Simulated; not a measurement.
**Si3C: from a guess to a relaxed structure**

The task: take a trial cell of Si3C to zero force and stress.

Program: an electronic-structure code. Level of theory: DFT PBE, scalar-relativistic, plane waves, PAW. These are calculated values, not measurements.

## Step 1: The system as given

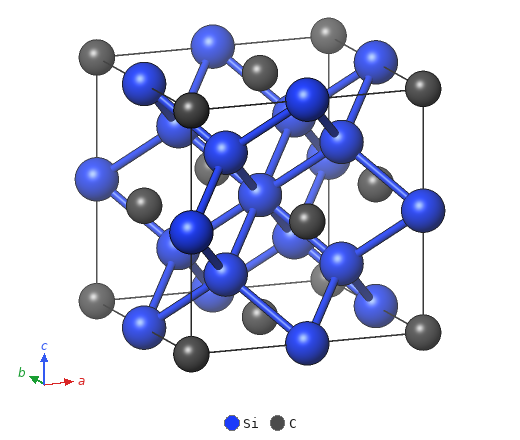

Start, viewed slightly off an axis; silicon blue, carbon dark grey. Atoms on the faces are drawn again on the opposite ones. The cell drawn here is the conventional one.

As a file:

```xyz
4
Lattice="0.0000 2.8700 2.8700 2.8700 0.0000 2.8700 2.8700 2.8700 0.0000" Properties=species:S:1:pos:R:3 pbc="T T T"
Si    4.3049    4.3049    4.3049
Si    1.4350    1.4350    1.4350
Si    2.8700    2.8700    2.8700
C     0.0000    0.0000    0.0000
```

Recipe of the guess: species swapped into a database cell of YbH3 (Fm-3m, No. 225), with C on the Yb sites and Si on the H sites. The dimensions are guesses.

## Step 2: Probe: one point on a coarse mesh

input.yaml reads:

```yaml
crystal:
  lattice:
    - [0.0, 2.8699631, 2.8699631]
    - [2.8699631, 0.0, 2.8699631]
    - [2.8699631, 2.8699631, 0.0]
  atoms:
    - { symbol: Si, position: [0.75, 0.75, 0.75] }
    - { symbol: Si, position: [0.25, 0.25, 0.25] }
    - { symbol: Si, position: [0.5, 0.5, 0.5] }
    - { symbol: C, position: [0.0, 0.0, 0.0] }
basis:
  ecutwfc: 420
kpoints:
  mp_grid: { grid: [6, 6, 6] }
hamiltonian:
  xc: pbe
scf:
  occupations: { method: gaussian, width: 0.1 }
  lower_state_search: "off"
output:
  forces: true
  stress: true
  eigenvalues: true
```

The run is started by

```
$ dft run input.yaml --threads 1 --pin off --max-ram 2560MiB --backend cpu --events-out ev --progress --plain --runs-dir out
```

Log, shortened:

```text
Warning: RAYON_NUM_THREADS=1 ignored (pool sized by the plan → 1); use --threads N
[...]
Pseudopotentials: kind: paw
Pseudopotential: Si, paw, valence charge 4, recommended cutoff 420 eV (normal), Si.paw
Pseudopotential: C, paw, valence charge 4, recommended cutoff 420 eV (normal), C.paw
Functional definition: PBE
[...]
Crystal: 4 atoms, lattice volume = 47.278 Å³
Basis set: ecut = 420 eV, 941 PW (Γ), exchange–correlation on 60×60×60 points (8 copies of the dense FFT grid, shifted against one another)
Bands: 12, of which v1, the nominal top of the filled ones, is band 8 counted from 1 (7 counted from 0)
Symmetry: 48 space group operations
Space group: Fm-3m (ITA 225), of the structure as read, at distance tolerance 3.6e-5 Å
k-points: 16 of 216
[...]
SCF iter   1: F=—  HF=-2152.599410 eV  |F-HF|=—  |Δ(HF+E_count)|=         —  Δρ=4.76e-3  dr2=1.39e-2  ethr=1.77e-3  ⟨swp⟩=5.5  Hψ=2731  notcnv=0
[...]
SCF iter   6: F=-2152.597091 eV  HF=-2152.597091 eV  |F-HF|=1.21e-9  |Δ(HF+E_count)|=   1.94e-8  Δρ=2.11e-6  dr2=2.32e-9  ethr=3.58e-10  ⟨swp⟩=5.2  Hψ=1034  notcnv=0
[...]
SCF converged after 6 iterations
Free energy (F): -2152.597091 eV
[...]
E sigma→0 (E₀):  -2152.590391 eV
Entropy (-TS):   -0.013400 eV (-3.350 meV/atom)
Fermi energy:    11.340683 eV
[...]
--- Forces (eV/Å), atoms counted from 1 ---
  atom   1  Si     0.00000000     0.00000000     0.00000000
  atom   2  Si    -0.00000000     0.00000000     0.00000000
  atom   3  Si    -0.00000000     0.00000000     0.00000000
  atom   4  C     -0.00000000     0.00000000    -0.00000000
[...]
--- Stress (GPa, compression-positive) ---
        6.924379      -0.000000      -0.000000
       -0.000000       6.924379      -0.000000
       -0.000000      -0.000000       6.924379
  P = ⅓ Tr σ = 6.9244 GPa (69.244 kbar)
--- Band table (eV; the first three rows and the last of 16) ---
  k-point 0: bands = ["-4.2514", "5.3020", "7.9135", "7.9135", "7.9135", "8.8985", "8.8985", "8.8985", "9.4082", "10.8286", "10.8286", "10.8286", "13.8414", "14.7827", "14.7827", "22.0401"]
[...]
```

It took 0.95 s on 1 thread of Arm Neoverse V2, shared host; peak memory 0.27 GiB.

Read-out: pressure 6.9 GPa, largest force 0.00 eV/Å, gap on this mesh none (metal). A cheap, loose relaxation comes first.

## Step 3: Spin check on a coarse mesh

input.yaml, as its differences from that of step 2:

```diff
@@ -9,3 +9,3 @@
     - { symbol: Si, position: [0.5, 0.5, 0.5] }
-    - { symbol: C, position: [0.0, 0.0, 0.0] }
+    - { symbol: C, position: [0.0, 0.0, 0.0], spin: 1.0 }
 basis:
@@ -23 +23,4 @@
   eigenvalues: true
+  populations: true
+magnetization:
+  spin_polarized: true
```

The run is started by

```
$ dft run input.yaml --threads 1 --pin off --max-ram 2560MiB --backend cpu --events-out ev --progress --plain --runs-dir out
```

Log, shortened:

```text
[...]
SCF converged after 16 iterations
Magnetization: 0.0000 μB (8.0000 up, 8.0000 down)
Absolute magnetization: 0.0000 μB (∫|ρ↑−ρ↓|, with the PAW one-centre terms)
Spin contamination: 0.0000 ħ² per cell (⟨S²⟩ above its minimum at these occupations)
Per-site moments (μB) at R_I (Å): [(2.3307360038131395e-7, 1.0252526429161248), (2.330736003793965e-7, 1.025252642916125), (4.1686388453091966e-7, 1.025252642916125), (1.8234256833020412e-7, 1.0252526429161248)]
Free energy (F): -2152.597091 eV
[...]
E sigma→0 (E₀):  -2152.590392 eV
Entropy (-TS):   -0.013400 eV (-3.350 meV/atom)
Fermi energy:    11.340676 eV
[...]
--- Forces (eV/Å), atoms counted from 1 ---
  atom   1  Si     0.00000000     0.00000000     0.00000000
  atom   2  Si    -0.00000000     0.00000000     0.00000000
  atom   3  Si     0.00000000    -0.00000000     0.00000000
  atom   4  C     -0.00000000     0.00000000    -0.00000000
[...]
--- Stress (GPa, compression-positive) ---
        6.924376       0.000000      -0.000000
       -0.000000       6.924376       0.000000
        0.000000       0.000000       6.924376
  P = ⅓ Tr σ = 6.9244 GPa (69.244 kbar)
--- Band table (eV; the first three rows and the last of 32) ---
  k-point 0 ↑: bands = ["-4.2514", "5.3020", "7.9135", "7.9135", "7.9135", "8.8985", "8.8985", "8.8985", "9.4082", "10.8286", "10.8286", "10.8286", "13.8414"]
[...]
--- Löwdin populations: 4 sites ---
  site symbol       q [e]    m [muB]
     0     Si      3.6157     0.0000
     1     Si      3.6157     0.0000
     2     Si      3.8919     0.0000
     3      C      4.5520     0.0000
  spilling = 0.020288 (of n_electrons = 16.000000)
```

Wall time 2.6 s (1 thread of Arm Neoverse V2, shared host); peak memory 0.28 GiB.

Site by site:

```csv
atom,Löwdin electrons
Si1,3.62
Si2,3.62
Si3,3.89
C4,4.55
```

The Löwdin counts miss 0.32 of the 16 electrons, which the atomic orbitals do not span, so they are no charges.

The same cell is solved with trial moments on C. The largest site moment that stays is 0.00 μB and the cell's total 0.00 μB. The workflow keeps spin only above 0.25 μB on a site, so the next run goes without spin.

## Step 4: Coarse relaxation

input.yaml, as its differences from that of step 3:

```diff
@@ -9,3 +9,3 @@
     - { symbol: Si, position: [0.5, 0.5, 0.5] }
-    - { symbol: C, position: [0.0, 0.0, 0.0], spin: 1.0 }
+    - { symbol: C, position: [0.0, 0.0, 0.0] }
 basis:
@@ -23,4 +23,6 @@
   eigenvalues: true
-  populations: true
-magnetization:
-  spin_polarized: true
+relax:
+  adjacent_minimum: "off"
+  f_tol: 0.04
+  max_steps: 70
+  cell: { stress_tol: 0.4 }
```

The run is started by

```
$ dft run input.yaml --threads 1 --pin off --max-ram 2560MiB --backend cpu --events-out ev --progress --plain --runs-dir out
```

Log:

```text
Warning: RAYON_NUM_THREADS=1 ignored (pool sized by the plan → 1); use --threads N
Engine: dft, aarch64-unknown-linux-gnu
[... 4 set-up lines as earlier in the session ...]
  parameter kappa = 0.804
  parameter beta = 0.06672455060314922
  exchange = pbe_x(kappa = kappa, mu = beta*pi^2/3)
  correlation = pbe_c(beta = beta)
Crystal: 4 atoms, lattice volume = 47.278 Å³
Basis set: ecut = 420 eV, 941 PW (Γ), exchange–correlation on 60×60×60 points (8 copies of the dense FFT grid, shifted against one another)
Bands: 12, of which v1, the nominal top of the filled ones, is band 8 counted from 1 (7 counted from 0)
[... 2 set-up lines as earlier in the session ...]
k-points: 16 of 216
Non-local potential: Si, projectors of the file, l = 0: 2, l = 1: 2, l = 2: 2
Non-local potential: C, projectors of the file, l = 0: 2, l = 1: 2, l = 2: 1
PAW form: soft (Blöchl's): semilocal exchange-correlation on the pseudo side does not see the compensation charge
PAW one-centre angular grid: Si, 110 points (default); XC on 64 Gauss nodes
PAW one-centre angular grid: C, 110 points (default); XC on 64 Gauss nodes
Initial density: superposition of atomic densities (neutral atoms: chi_scale 0, normalization atom), corrected by the library's trained network
Initial wavefunctions: pseudopotential atomic-orbital guess
Functional: x = pbe(κ = 0.804, μ = 0.2195149727645171), c = pbe(β = 0.06672455060314922)
SCF iter   1: F=—  HF=-2152.599410 eV  |F-HF|=—  |Δ(HF+E_count)|=         —  Δρ=4.76e-3  dr2=1.39e-2  ethr=1.77e-3  ⟨swp⟩=5.5  Hψ=2731  notcnv=0
automatic band count: the SCF goes on with 16 bands, as 12 were too few: the levels above may hold too much charge
preconditioner: auto → none  [insulator: Δε(μ)=0.100 eV  Ē_g=10.817 eV  σ=0.100 eV  W_gap=0.51  n_scr=14 (ndim 8)  ℏωp=21.6 eV  f_vac=0.000  D(μ)=2.80/eV (n_scr^D=26)  ε∞_Penn≈5.0]
SCF iter   2: F=—  HF=-2152.597471 eV  |F-HF|=—  |Δ(HF+E_count)|=   1.94e-3  Δρ=2.28e-3  dr2=3.03e-3  ethr=8.68e-5  ⟨swp⟩=1.0  Hψ=384  notcnv=0
SCF iter   3: F=—  HF=-2152.597091 eV  |F-HF|=—  |Δ(HF+E_count)|=   3.80e-4  Δρ=1.92e-4  dr2=1.52e-5  ethr=1.89e-5  ⟨swp⟩=2.1  Hψ=301  notcnv=0
SCF iter   4: F=—  HF=-2152.597091 eV  |F-HF|=—  |Δ(HF+E_count)|=   2.54e-8  Δρ=4.78e-5  dr2=4.48e-7  ethr=9.52e-8  ⟨swp⟩=2.3  Hψ=341  notcnv=0
iter 5 did not close the SCF: its close was put off for the readings that it lacked (scf_convergence_deferred on its scf_iter line)
SCF iter   5: F=-2152.597091 eV  HF=-2152.597091 eV  |F-HF|=4.55e-11  |Δ(HF+E_count)|=   3.69e-7  Δρ=1.36e-5  dr2=5.73e-8  ethr=2.80e-9  ⟨swp⟩=1.2  Hψ=251  notcnv=0
SCF iter   6: F=-2152.597091 eV  HF=-2152.597091 eV  |F-HF|=1.21e-9  |Δ(HF+E_count)|=   1.94e-8  Δρ=2.11e-6  dr2=2.32e-9  ethr=3.58e-10  ⟨swp⟩=5.2  Hψ=1034  notcnv=0
SCF 1 converged in 6 iterations: F = -2152.597091 eV  dr2 = 2.32e-9
relax step   1: F+E_penalty+E_count = -2152.59709133 eV  Δ(F+E_penalty+E_count) = +0.000e0 eV  max|allowed force component| = 1.735e-18 eV/Å  Δτ_max = 0.0000 Å  P = +6.924 GPa  Ω = 47.278 Å³  (6 SCF iters, dr2 threshold 1.00e-7 eV, accepted)
Crystal: 4 atoms, lattice volume = 48.968 Å³
Bands: 16, of which v1, the nominal top of the filled ones, is band 8 counted from 1 (7 counted from 0)
Initial density: handed on by an earlier stage of this run
Initial wavefunctions: those handed on with the density
iter 1 solved again at ethr=1.16e-5 eV; its pass at ethr=3.10e-3 eV (dr2=1.85e-3 eV) is discarded
SCF iter   1: F=—  HF=-2152.645111 eV  |F-HF|=—  |Δ(HF+E_count)|=         —  Δρ=1.75e-3  dr2=1.88e-3  ethr=1.16e-5  ⟨swp⟩=1.8  Hψ=1572  notcnv=0
preconditioner: auto → none  [insulator: Δε(μ)=0.119 eV  Ē_g=10.557 eV  σ=0.100 eV  W_gap=0.58  n_scr=14 (ndim 8)  ℏωp=21.2 eV  f_vac=0.000  D(μ)=2.81/eV (n_scr^D=26)  ε∞_Penn≈5.0]
SCF iter   2: F=—  HF=-2152.644455 eV  |F-HF|=—  |Δ(HF+E_count)|=   6.56e-4  Δρ=7.14e-4  dr2=2.50e-4  ethr=1.16e-5  ⟨swp⟩=1.9  Hψ=341  notcnv=0
SCF iter   3: F=—  HF=-2152.644360 eV  |F-HF|=—  |Δ(HF+E_count)|=   9.53e-5  Δρ=8.77e-5  dr2=2.46e-6  ethr=1.56e-6  ⟨swp⟩=2.3  Hψ=384  notcnv=0
iter 4 did not close the SCF: its close was put off for the readings that it lacked (scf_convergence_deferred on its scf_iter line)
SCF iter   4: F=-2152.644360 eV  HF=-2152.644360 eV  |F-HF|=5.58e-9  |Δ(HF+E_count)|=   3.86e-8  Δρ=6.07e-6  dr2=7.54e-9  ethr=1.54e-8  ⟨swp⟩=2.3  Hψ=391  notcnv=0
iter 5 did not close the SCF: its close was put off for the readings that it lacked (scf_convergence_deferred on its scf_iter line)
SCF iter   5: F=-2152.644360 eV  HF=-2152.644360 eV  |F-HF|=4.09e-12  |Δ(HF+E_count)|=   7.35e-9  Δρ=4.28e-7  dr2=5.63e-11  ethr=4.71e-11  ⟨swp⟩=2.1  Hψ=385  notcnv=0
SCF iter   6: F=-2152.644360 eV  HF=-2152.644360 eV  |F-HF|=1.36e-12  |Δ(HF+E_count)|=  2.09e-11  Δρ=3.19e-8  dr2=2.33e-13  ethr=1.00e-12  ⟨swp⟩=1.0  Hψ=576  notcnv=0
SCF 2 converged in 6 iterations: F = -2152.644360 eV  dr2 = 2.33e-13
relax step   2: F+E_penalty+E_count = -2152.64435992 eV  Δ(F+E_penalty+E_count) = -4.727e-2 eV  max|allowed force component| = 1.943e-16 eV/Å  Δτ_max = 0.0000 Å  P = +2.422 GPa  Ω = 48.968 Å³  energy of the carried Pulay correction = -1.203e-3 eV  (6 SCF iters, dr2 threshold 4.00e-7 eV, accepted)
Crystal: 4 atoms, lattice volume = 49.928 Å³
iter 1 solved again at ethr=3.78e-6 eV; its pass at ethr=3.10e-3 eV (dr2=6.05e-4 eV) is discarded
SCF iter   1: F=—  HF=-2152.651856 eV  |F-HF|=—  |Δ(HF+E_count)|=         —  Δρ=9.76e-4  dr2=6.18e-4  ethr=3.78e-6  ⟨swp⟩=2.3  Hψ=1558  notcnv=0
preconditioner: auto → Kerker (q_TF=auto, 2.257 Å⁻¹)  [metal: Δε(μ)=0.095 eV  Ē_g=10.417 eV  σ=0.100 eV  W_gap=0.43  n_scr=14 (ndim 8)  ℏωp=21.0 eV  f_vac=0.000  D(μ)=2.87/eV (n_scr^D=26)]
SCF iter   2: F=—  HF=-2152.651703 eV  |F-HF|=—  |Δ(HF+E_count)|=   1.53e-4  Δρ=5.91e-4  dr2=2.32e-4  ethr=3.78e-6  ⟨swp⟩=1.0  Hψ=256  notcnv=0
SCF iter   3: F=—  HF=-2152.651617 eV  |F-HF|=—  |Δ(HF+E_count)|=   8.59e-5  Δρ=3.83e-5  dr2=7.65e-7  ethr=1.45e-6  ⟨swp⟩=2.4  Hψ=378  notcnv=0
iter 4 did not close the SCF: its close was put off for the readings that it lacked (scf_convergence_deferred on its scf_iter line)
SCF iter   4: F=-2152.651617 eV  HF=-2152.651617 eV  |F-HF|=1.87e-9  |Δ(HF+E_count)|=   4.27e-7  Δρ=3.46e-6  dr2=5.89e-9  ethr=4.78e-9  ⟨swp⟩=2.7  Hψ=395  notcnv=0
iter 5 did not close the SCF: its close was put off for the readings that it lacked (scf_convergence_deferred on its scf_iter line)
SCF iter   5: F=-2152.651617 eV  HF=-2152.651617 eV  |F-HF|=2.77e-11  |Δ(HF+E_count)|=   1.07e-9  Δρ=7.82e-7  dr2=1.93e-10  ethr=3.68e-11  ⟨swp⟩=1.9  Hψ=349  notcnv=0
SCF iter   6: F=-2152.651617 eV  HF=-2152.651617 eV  |F-HF|=4.55e-13  |Δ(HF+E_count)|=  9.09e-12  Δρ=1.06e-7  dr2=4.31e-12  ethr=1.21e-12  ⟨swp⟩=1.0  Hψ=709  notcnv=0
SCF 3 converged in 6 iterations: F = -2152.651617 eV  dr2 = 4.31e-12
relax step   3: F+E_penalty+E_count = -2152.65161650 eV  Δ(F+E_penalty+E_count) = -7.257e-3 eV  max|allowed force component| = 4.973e-17 eV/Å  Δτ_max = 0.0000 Å  P = +0.270 GPa  Ω = 49.928 Å³  energy of the carried Pulay correction = -1.868e-3 eV  (6 SCF iters, dr2 threshold 4.00e-7 eV, accepted)
Initial wavefunctions: pseudopotential atomic-orbital guess (no wavefunctions were taken with the density)
iter 1 solved again at ethr=5.47e-7 eV; its pass at ethr=3.10e-3 eV (dr2=8.75e-5 eV) is discarded
SCF iter   1: F=—  HF=-2152.653996 eV  |F-HF|=—  |Δ(HF+E_count)|=         —  Δρ=1.37e-4  dr2=2.87e-6  ethr=5.47e-7  ⟨swp⟩=2.6  Hψ=2035  notcnv=0
preconditioner: auto → Kerker (q_TF=auto, 2.257 Å⁻¹)  [metal: Δε(μ)=0.095 eV  Ē_g=10.417 eV  σ=0.100 eV  W_gap=0.44  n_scr=14 (ndim 8)  ℏωp=21.0 eV  f_vac=0.000  D(μ)=2.89/eV (n_scr^D=26)]
SCF iter   2: F=—  HF=-2152.653999 eV  |F-HF|=—  |Δ(HF+E_count)|=   2.61e-6  Δρ=7.18e-5  dr2=6.62e-7  ethr=1.79e-8  ⟨swp⟩=1.6  Hψ=322  notcnv=0
SCF iter   3: F=—  HF=-2152.654001 eV  |F-HF|=—  |Δ(HF+E_count)|=   2.28e-6  Δρ=4.71e-6  dr2=2.27e-9  ethr=4.13e-9  ⟨swp⟩=2.2  Hψ=370  notcnv=0
iter 4 did not close the SCF: its close was put off for the readings that it lacked (scf_convergence_deferred on its scf_iter line)
SCF iter   4: F=-2152.654001 eV  HF=-2152.654001 eV  |F-HF|=1.73e-11  |Δ(HF+E_count)|=   5.72e-9  Δρ=3.58e-7  dr2=3.94e-11  ethr=1.42e-11  ⟨swp⟩=2.1  Hψ=386  notcnv=0
iter 5 did not close the SCF: its close was put off for the readings that it lacked (scf_convergence_deferred on its scf_iter line)
SCF iter   5: F=-2152.654001 eV  HF=-2152.654001 eV  |F-HF|=1.36e-12  |Δ(HF+E_count)|=  1.36e-12  Δρ=4.53e-8  dr2=1.39e-12  ethr=1.00e-12  ⟨swp⟩=1.0  Hψ=256  notcnv=0
SCF iter   6: F=-2152.654001 eV  HF=-2152.654001 eV  |F-HF|=4.55e-13  |Δ(HF+E_count)|=  1.36e-12  Δρ=7.80e-9  dr2=2.08e-14  ethr=1.00e-12  ⟨swp⟩=1.0  Hψ=576  notcnv=0
SCF 4 converged in 6 iterations: F = -2152.654001 eV  dr2 = 2.08e-14
relax step   4: F+E_penalty+E_count = -2152.65400082 eV  Δ(F+E_penalty+E_count) = -2.384e-3 eV  max|allowed force component| = 5.089e-17 eV/Å  Δτ_max = 0.0000 Å  P = +0.340 GPa  Ω = 49.928 Å³  stress off target by 3.40e-1 GPa  SCF on the basis re-selected at this cell (its energy is not comparable with the rows above)  (6 SCF iters)
basis re-selected at this cell: Δ(F+E_penalty+E_count) = -2.384e-3 eV, ΔP = +0.071 GPa vs the last step (what re-selecting the basis moved, of the pressure what is left beyond the Pulay correction that the steps carried, after the strain that the cell walked since its last selection, with what the two solves' SCF thresholds leave and, on support functions, any second-order correction that the steps lacked; it is no measure of the basis error at this ecutwfc). This SCF's stress stands 3.40e-1 GPa from its target on what of the cell is left free (relax.cell.stress_tol is 4.00e-1 GPa) and its largest allowed force component is 5.09e-17 eV/Å (relax.f_tol is 4.00e-2 eV/Å): within both
SCF converged after 6 iterations
Free energy (F): -2152.654001 eV
Harris-Foulkes:  -2152.654001 eV  (|F-HF|=4.55e-13)
Internal energy: -2152.639534 eV  (E = F + TS)
E sigma→0 (E₀):  -2152.646767 eV
Entropy (-TS):   -0.014467 eV (-3.617 meV/atom)
Fermi energy:    10.494592 eV
--- Per-component energies (eV) ---
  E_band       = 76.103089
  E_kinetic    = 202.924759
  E_local      = -55.331973  (includes V_loc(G=0)·N_el)
  E_nonlocal   = 104.489842
  E_hartree    = 17.581536
  E_xc         = -214.507287
  E_vxc        = -200.922100  (∫ρ·V_xc dr)
  E_paw        = -1634.022424  (= ΣΔE_a)
  E_vpaw       = -10.220534  (= ΣTr[D̂ρ^β])
  E_aug_tail   = 0.000023  (compensation charges beyond the density's cutoff)
  E_ewald      = -573.774009
  E_smearing   = -0.014467  (= −TS)
  E_closure    = 0.000000  (closes the sum)
  Σ components = -2152.654001   (vs F -2152.654001, Δ=0.00e0)
--- Forces (eV/Å), atoms counted from 1 ---
  atom   1  Si     0.00000000     0.00000000    -0.00000000
  atom   2  Si     0.00000000    -0.00000000     0.00000000
  atom   3  Si     0.00000000    -0.00000000    -0.00000000
  atom   4  C      0.00000000    -0.00000000    -0.00000000
  max |Σ_I F_I| component: 9.25e-18 eV/Å
--- Stress (GPa, compression-positive) ---
        0.340177      -0.000000      -0.000000
       -0.000000       0.340177      -0.000000
       -0.000000      -0.000000       0.340177
  P = ⅓ Tr σ = 0.3402 GPa (3.402 kbar)
--- Band table (eV; the first three rows and the last of 16) ---
  k-point 0: bands = ["-4.4985", "4.4033", "7.3846", "7.3846", "7.3846", "8.2923", "8.2923", "8.2923", "8.3142", "10.0649", "10.0649", "10.0649", "12.4215", "14.1552", "14.1552", "20.6762"]
  k-point 1: bands = ["-4.1602", "3.2798", "5.5890", "6.7859", "6.7859", "8.4566", "8.9714", "8.9714", "9.0480", "9.6450", "9.6450", "11.7561", "14.2699", "15.6196", "15.6196", "19.2211"]
  k-point 2: bands = ["-3.1570", "0.8040", "4.9060", "6.4641", "6.4641", "7.5041", "7.7348", "7.7348", "10.5041", "11.6197", "11.6197", "14.5809", "17.2631", "17.2631", "17.2806", "17.7987"]
  k-point 15: bands = ["-0.6534", "0.4213", "1.1995", "1.7979", "6.1415", "7.1852", "9.6039", "10.9288", "12.4081", "13.0671", "15.1459", "15.9124", "16.8117", "17.5991", "17.7498", "18.4359"]
--- Relaxed structure (3 steps of the walk, 3 accepted, 1 SCFs on fresh bases) ---
  F+E_penalty+E_count = -2152.65400082 eV   max|allowed force component| = 5.089e-17 eV/Å   (the final SCF, on the basis selected at the relaxed cell)
  cell:  # Å, volume = 49.9278 Å³
    - [-1.605042190362111e-33, 2.9226097031813225, 2.9226097031813225]
    - [2.9226097031813225, -1.3247967285528534e-33, 2.9226097031813225]
    - [2.9226097031813225, 2.9226097031813225, 7.643058049343383e-35]
  atoms:
    - { symbol: Si, position: [0.7500000000000001, 0.7500000000000001, 0.7500000000000001] }
    - { symbol: Si, position: [0.25, 0.25, 0.25] }
    - { symbol: Si, position: [0.5, 0.5, 0.5] }
    - { symbol: C, position: [3.573777990573119e-35, 1.3480453049117957e-34, -1.6155590383347322e-34] }
```

It took 3.3 s on 1 thread of Arm Neoverse V2, shared host; peak memory 0.29 GiB.

Relaxation path:

| step | energy from step 1 (eV/cell) | largest force component (eV/Å) | pressure (GPa) | volume (Å³) |
| --- | --- | --- | --- | --- |
| 1 | 0.0000 | 0.0000 | 6.92 | 47.28 |
| 2 | -0.0473 | 0.0000 | 2.42 | 48.97 |
| 3 | -0.0545 | 0.0000 | 0.27 | 49.93 |
| 4 | -0.0569 | 0.0000 | 0.34 | 49.93 |

Step 1 is the start. Step 4 repeats the geometry before it on a plane-wave basis chosen anew for that cell, so its energy need not be comparable with the rows above.

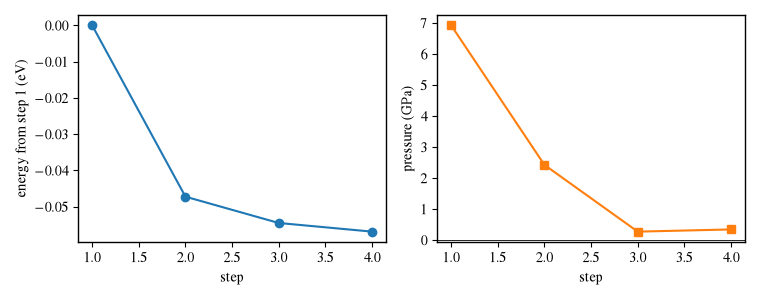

Energy and pressure along the relaxation.

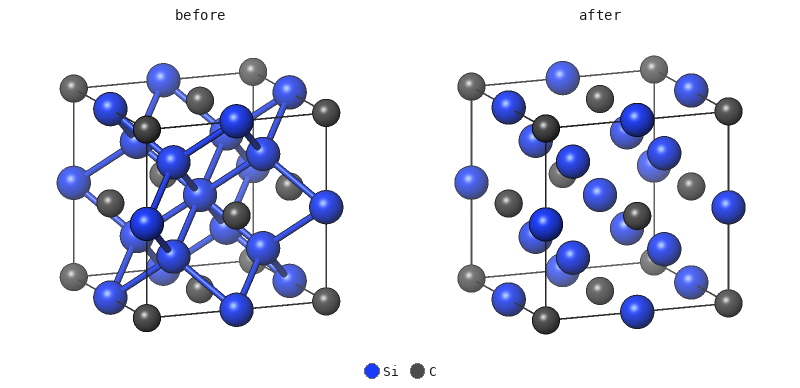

The structure before (left) and after (right) the relaxation, drawn at the same scale. The change is too small to see at this scale.

Lengths and angles in the start's conventional setting:

|  | before | after | change |
| --- | --- | --- | --- |
| a (Å) | 5.740 | 5.845 | +1.8 % |
| b (Å) | 5.740 | 5.845 | +1.8 % |
| c (Å) | 5.740 | 5.845 | +1.8 % |
| volume (Å³/atom) | 11.82 | 12.48 | +5.6 % |
| shortest distance (Å) | 2.485 | 2.531 | +1.8 % |
| space group (0.01 Å) | Fm-3m | Fm-3m | same |

The run keeps the 48 symmetry operations of the start, so it could not have lowered the symmetry.

(Part 1 of 2 ends here.)
